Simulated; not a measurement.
Single-point calculation, with input and output: C₂H₇GaO₂ (charge +1)

System: C₂H₇GaO₂, charge +1, multiplicity 2.
Method: UKS wB97X-V/6-31G*.

Some settings of this run were made unusual or wrong on purpose. The geometry comes from this level: PBE0-D4/def2-TZVP.

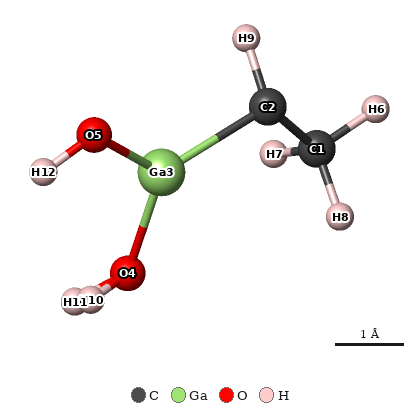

**Figure 1.** The structure as given in the input (ball-and-stick view, seen at a tilt; atoms are numbered from 1 in the order of the input). Sticks mark near contacts.

Input file
```yaml
crystal:
  periodic: [false, false, false]
  atoms:
    - {symbol: C, position_ang: [-0.316254, 0.142361, 1.823613]}
    - {symbol: C, position_ang: [0.626482, 0.546408, 0.695757]}
    - {symbol: Ga, position_ang: [0.123668, -0.137642, -1.062183]}
    - {symbol: O, position_ang: [-1.336617, -1.159160, -1.260721]}
    - {symbol: O, position_ang: [1.088524, 0.222178, -2.528687]}
    - {symbol: H, position_ang: [0.016011, 0.552812, 2.781516]}
    - {symbol: H, position_ang: [-0.375417, -0.942616, 1.932985]}
    - {symbol: H, position_ang: [-1.333708, 0.498226, 1.648087]}
    - {symbol: H, position_ang: [1.647336, 0.204222, 0.892220]}
    - {symbol: H, position_ang: [-1.513685, -1.155023, -2.105201]}
    - {symbol: H, position_ang: [-1.513685, -1.455023, -2.155201]}
    - {symbol: H, position_ang: [0.755993, -0.162153, -3.341647]}
basis:
  gaussian: {orbitals: "6-31G*"}
total_charge: 1
magnetization: {spin_polarized: true, initial_magnetization: 1}
hamiltonian: {xc: {name: wB97X-V}}
accuracy: high
```

Run on 4 threads of Arm Neoverse V2, 23 GiB of memory available, shared host.

Command:
```bash
dft run in.yaml --threads 4 --pin off --events-out ev --progress --plain --max-ram 10444MiB
```

What the program printed
```
Functional definition: wB97X-V
  name "wB97X-V"
  cite "Mardirossian & Head-Gordon, Phys. Chem. Chem. Phys. 16, 9904 (2014) doi:10.1039/C3CP54374A"
  cite "Becke, J. Chem. Phys. 107, 8554 (1997) doi:10.1063/1.475007"
  cite "Vydrov & Van Voorhis, J. Chem. Phys. 133, 244103 (2010) doi:10.1063/1.3521275"
  parameter omega = 0.3/bohr
  parameter cx = 0.167
  parameter cx1 = 0.603
  parameter cx2 = 1.194
  parameter css0 = 0.556
  parameter css1 = -0.257
  parameter cos0 = 1.219
  parameter cos1 = -1.850
  parameter b = 6.0
  parameter c = 0.01
  exchange = spin_sum(e_x_unif_sr(omega)*poly(b97_u_x, 1 - cx, cx1, cx2)) + cx*exact_x_sr(omega) + exact_x_lr(omega)
  correlation = spin_sum(e_c_pw_same_spin*poly(b97_u_same, css0, css1))
      + integral(e_c_pw_opposite_spin*poly(b97_u_opposite, cos0, cos1)) + vv10(b, c)
2406 factors; integrals over basis functions are off by at most 8.9e-9 eV
429 factors; integrals over basis functions are off by at most 2.4e-9 eV
mean field evaluation 1: about -58603.2365 eV, gradient 5.7e1 eV
mean field evaluation 2: about -58599.1635 eV, gradient 6.8e1 eV
mean field evaluation 4: about -58615.2984 eV, gradient 2.4e0 eV
mean field evaluation 8: about -58615.5019 eV, gradient 3.1e-1 eV
mean field evaluation 16: about -58615.5036 eV, gradient 2.0e-3 eV
mean field evaluation 32: about -58615.5036 eV, gradient 1.0e-7 eV
mean field -58615.50356145 eV, -2154.0800248680 hartree, gradient 2.8e-8 eV, S^2 0.753791; 0 other end points of the search recorded, 0 dependent functions left out
reference -58615.50356120 eV, -2154.0800248588 hartree; 33, 32 occupied and 76, 77 virtual orbitals, 2406 factors
Total energy: -58615.50356120 eV, -2154.0800248588 hartree
```

Outcome

```csv
quantity,value
outcome,converged
total energy,−58615.5036 eV
⟨S²⟩,0.754
SCF solution under orbital rotations,stable
wall time,41 s (CPU time 2.6 min)
peak memory,1.2 GiB
```

Diagnosis

The input was spoiled on purpose: two atoms are placed far too close. The program still converged, but the numbers can't be taken as results for the intended system.
